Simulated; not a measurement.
**Geometry relaxation of C2H3N**

The run: geometry relaxation of C2H3N. Method and program: RKS PBE-D4/def2-SVP.

Figures and captions count atoms from 1; the log counts them from 0 in places.

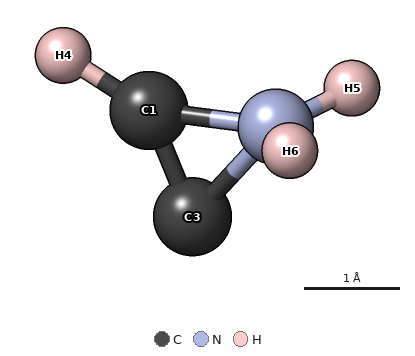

Fig. 1: The structure as given in the input (ball-and-stick view, seen at a tilt; atoms are numbered from 1 in the order of the input).

Input:
```yaml
crystal:
  periodic: [false, false, false]
  atoms:
    - {symbol: C, position_ang: [-0.583882, -0.508641, -0.278349]}
    - {symbol: N, position_ang: [0.383585, 0.456237, 0.183364]}
    - {symbol: C, position_ang: [0.421724, -1.070351, 0.195181]}
    - {symbol: H, position_ang: [-1.532400, -0.771864, -0.728233]}
    - {symbol: H, position_ang: [1.008707, 0.920615, -0.475404]}
    - {symbol: H, position_ang: [0.269168, 0.914237, 1.087546]}
basis:
  gaussian: {orbitals: def2-SVP}
hamiltonian: {xc: pbe, dispersion: d4}
relax: {f_tol: 0.03, max_steps: 250}
```

Launch command:
```bash
dft run in.yaml --threads 2 --pin off --events-out ev --progress --plain --max-ram 4352MiB
```

Log:
```
Functional definition: PBE
  name "PBE"
  cite "Perdew, Burke & Ernzerhof, Phys. Rev. Lett. 77, 3865 (1996) doi:10.1103/PhysRevLett.77.3865"
  parent pbe
  parameter kappa = 0.804
  parameter beta = 0.06672455060314922
  exchange = pbe_x(kappa = kappa, mu = beta*pi^2/3)
  correlation = pbe_c(beta = beta)
662 factors; their error is unknown
mean field evaluation 1: about -3594.6724 eV, gradient 4.8e1 eV
mean field evaluation 2: about -3589.3186 eV, gradient 6.7e1 eV
mean field evaluation 4: about -3600.6883 eV, gradient 6.0e0 eV
mean field evaluation 8: about -3600.7299 eV, gradient 2.9e-1 eV
mean field evaluation 16: about -3600.7301 eV, gradient 5.6e-5 eV
mean field -3600.73012734 eV, -132.3243915171 hartree, gradient 5.6e-5 eV, S^2 0.000000; 0 other end points of the search recorded, 0 dependent functions left out
the calculation of the forces begins
reference -3600.73015197 eV, -132.3243924222 hartree; 11, 11 occupied and 46, 46 virtual orbitals, 662 factors
relax step   1: F+E_penalty+E_count = -3600.80045780 eV  Δ(F+E_penalty+E_count) = +0.000e0 eV  max|allowed force component| = 5.044e0 eV/Å  Δτ_max = 0.0000 Å  (26 SCF iters, accepted)
these checks for a lower state are left out or cut short: starts, cluster_reference, orbital_swaps, neighbouring_geometries, increment
662 factors; their error is unknown
mean field -3601.13530657 eV, -132.3392815792 hartree, gradient 1.1e-5 eV, S^2 0.000000; 0 other end points of the search recorded, 0 dependent functions left out
the calculation of the forces begins
reference -3601.13533129 eV, -132.3392824878 hartree; 11, 11 occupied and 46, 46 virtual orbitals, 662 factors
relax step   2: F+E_penalty+E_count = -3601.20558143 eV  Δ(F+E_penalty+E_count) = -4.051e-1 eV  max|allowed force component| = 1.679e0 eV/Å  Δτ_max = 0.0840 Å  (30 SCF iters, accepted)
these checks for a lower state are left out or cut short: starts, cluster_reference, orbital_swaps, neighbouring_geometries, increment
662 factors; their error is unknown
mean field evaluation 32: about -3601.3146 eV, gradient 5.6e-6 eV
mean field -3601.31461775 eV, -132.3458711435 hartree, gradient 5.6e-6 eV, S^2 0.000000; 0 other end points of the search recorded, 0 dependent functions left out
the calculation of the forces begins
reference -3601.31464246 eV, -132.3458720515 hartree; 11, 11 occupied and 46, 46 virtual orbitals, 662 factors
relax step   3: F+E_penalty+E_count = -3601.38485076 eV  Δ(F+E_penalty+E_count) = -1.793e-1 eV  max|allowed force component| = 6.986e-1 eV/Å  Δτ_max = 0.0976 Å  (29 SCF iters, accepted)
these checks for a lower state are left out or cut short: starts, cluster_reference, orbital_swaps, neighbouring_geometries, increment
662 factors; their error is unknown
mean field -3601.34358026 eV, -132.3469354961 hartree, gradient 6.7e-6 eV, S^2 0.000000; 0 other end points of the search recorded, 0 dependent functions left out
the calculation of the forces begins
reference -3601.34360474 eV, -132.3469363959 hartree; 11, 11 occupied and 46, 46 virtual orbitals, 662 factors
relax step   4: F+E_penalty+E_count = -3601.41380791 eV  Δ(F+E_penalty+E_count) = -2.896e-2 eV  max|allowed force component| = 2.607e-1 eV/Å  Δτ_max = 0.0444 Å  (30 SCF iters, accepted)
these checks for a lower state are left out or cut short: starts, cluster_reference, orbital_swaps, neighbouring_geometries, increment
662 factors; their error is unknown
mean field -3601.34688285 eV, -132.3470568642 hartree, gradient 7.0e-6 eV, S^2 0.000000; 0 other end points of the search recorded, 0 dependent functions left out
the calculation of the forces begins
reference -3601.34690715 eV, -132.3470577572 hartree; 11, 11 occupied and 46, 46 virtual orbitals, 662 factors
relax step   5: F+E_penalty+E_count = -3601.41712090 eV  Δ(F+E_penalty+E_count) = -3.313e-3 eV  max|allowed force component| = 6.131e-2 eV/Å  Δτ_max = 0.0147 Å  (30 SCF iters, accepted)
these checks for a lower state are left out or cut short: starts, cluster_reference, orbital_swaps, neighbouring_geometries, increment
662 factors; their error is unknown
mean field -3601.34694120 eV, -132.3470590083 hartree, gradient 7.6e-6 eV, S^2 0.000000; 0 other end points of the search recorded, 0 dependent functions left out
the calculation of the forces begins
reference -3601.34696548 eV, -132.3470599008 hartree; 11, 11 occupied and 46, 46 virtual orbitals, 662 factors
relax step   6: F+E_penalty+E_count = -3601.41717059 eV  Δ(F+E_penalty+E_count) = -4.969e-5 eV  max|allowed force component| = 5.678e-2 eV/Å  Δτ_max = 0.0036 Å  (31 SCF iters, accepted)
these checks for a lower state are left out or cut short: starts, cluster_reference, orbital_swaps, neighbouring_geometries, increment
662 factors; their error is unknown
mean field evaluation 64: about -3601.3470 eV, gradient 7.4e-6 eV
mean field -3601.34702287 eV, -132.3470620097 hartree, gradient 7.4e-6 eV, S^2 0.000000; 0 other end points of the search recorded, 0 dependent functions left out
the calculation of the forces begins
reference -3601.34704716 eV, -132.3470629024 hartree; 11, 11 occupied and 46, 46 virtual orbitals, 662 factors
relax step   7: F+E_penalty+E_count = -3601.41725449 eV  Δ(F+E_penalty+E_count) = -8.390e-5 eV  max|allowed force component| = 1.886e-3 eV/Å  Δτ_max = 0.0017 Å  (31 SCF iters, accepted)
```

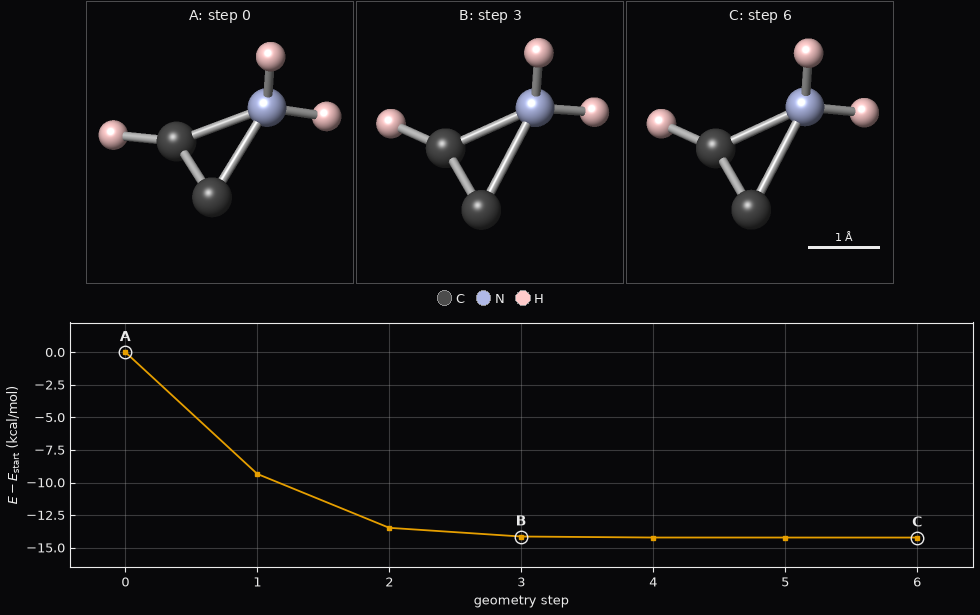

Fig. 2: Frames of the relaxation (ball-and-stick view, seen at a tilt) above the curves, on which the letters mark them (the first geometry is step 0 here and step 1 in the log).

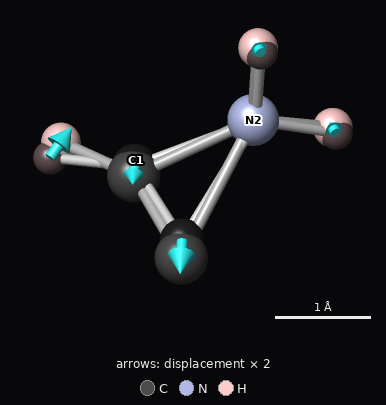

Fig. 3: Start (faint) and end (solid) with the displacements as teal arrows, magnified 2 times (ball-and-stick view, seen at a tilt). The two geometries are laid on each other by the best rigid fit. The energy falls by 14.2 kcal/mol in 6 geometry steps. Largest force component: 5 eV/Å at the start, 0.0019 eV/Å at the end. The largest move after the best rigid fit is that of C3, 0.21 Å. By element the largest moves are C 0.21 Å, H 0.20 Å, N 0.04 Å. Distances before and after: N2–C3 1.527 → 1.707 Å, C1–C3 1.245 → 1.328 Å, C1–H4 1.082 → 1.095 Å, N2–H5 1.020 → 1.027 Å. Among the angles that change: N2–C1–H4 152.1° → 130.8°, C3–C1–H4 139.1° → 153.2°, N2–C1–C3 68.8° → 76.0°. (Atoms are counted from 1 in the order of the input.)

```
662 factors; their error is unknown
mean field -3601.34702287 eV, -132.3470620097 hartree, gradient 7.4e-6 eV, S^2 0.000000; 1 other end points of the search recorded, 0 dependent functions left out
the calculation of the forces begins
reference -3601.34704716 eV, -132.3470629024 hartree; 11, 11 occupied and 46, 46 virtual orbitals, 662 factors
Total energy: -3601.41727878 eV, -132.3496438669 hartree
Atom 0 at    -0.531758    -0.607589    -0.254089 Å, force     0.001627    -0.000551     0.000768 eV/Å
Atom 1 at     0.347943     0.453847     0.166489 Å, force     0.001495     0.000188     0.000708 eV/Å
Atom 2 at     0.523560    -1.242368     0.242664 Å, force    -0.001192     0.000869    -0.000561 eV/Å
Atom 3 at    -1.521286    -0.574073    -0.722168 Å, force     0.000868     0.001204     0.000416 eV/Å
Atom 4 at     0.942283     0.958382    -0.502260 Å, force    -0.001886    -0.000859     0.000362 eV/Å
Atom 5 at     0.206161     0.952034     1.053468 Å, force    -0.000913    -0.000850    -0.001694 eV/Å
Dipole moment:    -0.253077     0.805840    -0.116460 e Å
```

Trajectory as extended XYZ (Å, eV, eV/Å), 7 frames, from step=1 to step=7:
```
6
Properties=species:S:1:pos:R:3:forces:R:3 step=1 energy=-3600.80046
C    -0.5839   -0.5086   -0.2783   -3.7845   1.2280  -1.7857
N     0.3836    0.4562    0.1834   -0.8965   1.3273  -0.4188
C     0.4217   -1.0704    0.1952    5.0444  -4.4783   2.3686
H    -1.5324   -0.7719   -0.7282   -0.6505   1.0362  -0.3036
H     1.0087    0.9206   -0.4754    0.2200   0.4441  -0.0918
H     0.2692    0.9142    1.0875    0.0671   0.4428   0.2313
6
Properties=species:S:1:pos:R:3:forces:R:3 step=2 energy=-3601.20558
C    -0.5757   -0.5322   -0.2746   -0.5246  -0.6567  -0.2509
N     0.3823    0.4424    0.1827   -0.6344   1.0484  -0.2959
C     0.4764   -1.1287    0.2208    1.1138  -1.6786   0.5202
H    -1.5517   -0.7108   -0.7371   -0.0954   0.8451  -0.0417
H     0.9868    0.9379   -0.4840    0.0713   0.2209   0.0321
H     0.2486    0.9315    1.0762    0.0693   0.2209   0.0362
6
Properties=species:S:1:pos:R:3:forces:R:3 step=3 energy=-3601.38485
C    -0.5468   -0.5836   -0.2611    0.1455  -0.6682   0.0661
N     0.3726    0.4329    0.1781   -0.1916   0.6986  -0.0878
C     0.5188   -1.2143    0.2405   -0.3061  -0.1098  -0.1453
H    -1.5470   -0.6147   -0.7345    0.3808   0.3156   0.1815
H     0.9513    0.9632   -0.4943   -0.0578  -0.1185   0.0848
H     0.2180    0.9568    1.0554    0.0293  -0.1177  -0.0993
6
Properties=species:S:1:pos:R:3:forces:R:3 step=4 energy=-3601.41381
C    -0.5342   -0.6060   -0.2552    0.1733  -0.2015   0.0812
N     0.3567    0.4427    0.1706   -0.0015   0.2607   0.0003
C     0.5256   -1.2449    0.2436   -0.2555   0.1272  -0.1204
H    -1.5275   -0.5760   -0.7251    0.1319   0.0336   0.0626
H     0.9396    0.9653   -0.4995   -0.0402  -0.1102   0.0222
H     0.2066    0.9590    1.0497   -0.0080  -0.1099  -0.0459
6
Properties=species:S:1:pos:R:3:forces:R:3 step=5 energy=-3601.41712
C    -0.5309   -0.6059   -0.2537   -0.0466  -0.0613  -0.0223
N     0.3473    0.4532    0.1662    0.0511   0.0596   0.0244
C     0.5228   -1.2434    0.2423    0.0138  -0.0039   0.0065
H    -1.5201   -0.5742   -0.7216   -0.0155   0.0067  -0.0073
H     0.9417    0.9585   -0.5019    0.0018  -0.0005  -0.0075
H     0.2061    0.9521    1.0528   -0.0046  -0.0006   0.0061
6
Properties=species:S:1:pos:R:3:forces:R:3 step=6 energy=-3601.41717
C    -0.5324   -0.6092   -0.2544    0.0198   0.0568   0.0096
N     0.3487    0.4536    0.1668   -0.0406  -0.0447  -0.0194
C     0.5243   -1.2409    0.2430    0.0063  -0.0157   0.0029
H    -1.5220   -0.5733   -0.7225    0.0089  -0.0066   0.0042
H     0.9421    0.9582   -0.5021    0.0079   0.0052  -0.0094
H     0.2062    0.9518    1.0532   -0.0023   0.0051   0.0121
6
Properties=species:S:1:pos:R:3:forces:R:3 step=7 energy=-3601.41725
C    -0.5318   -0.6076   -0.2541    0.0016  -0.0006   0.0008
N     0.3479    0.4538    0.1665    0.0015   0.0002   0.0007
C     0.5236   -1.2424    0.2427   -0.0012   0.0009  -0.0006
H    -1.5213   -0.5741   -0.7222    0.0009   0.0012   0.0004
H     0.9423    0.9584   -0.5023   -0.0019  -0.0009   0.0004
H     0.2062    0.9520    1.0535   -0.0009  -0.0008  -0.0017
```

Results in brief:

| quantity | value |
| --- | --- |
| outcome | converged |
| total energy | −3601.4173 eV |
| mean-field energy | −3601.3470 eV |
| dispersion energy | −0.0702 eV |
| SCF solution under orbital rotations | stable |
| largest force (length of the vector) at the end | 0.002 eV/Å |
| dipole moment | 4.10 D |
| hardware | 2 threads of Arm Neoverse V2, 23 GiB of memory available, shared host |
| wall time | 3.7 s (CPU time 6.7 s) |
| peak memory | 0.11 GiB |
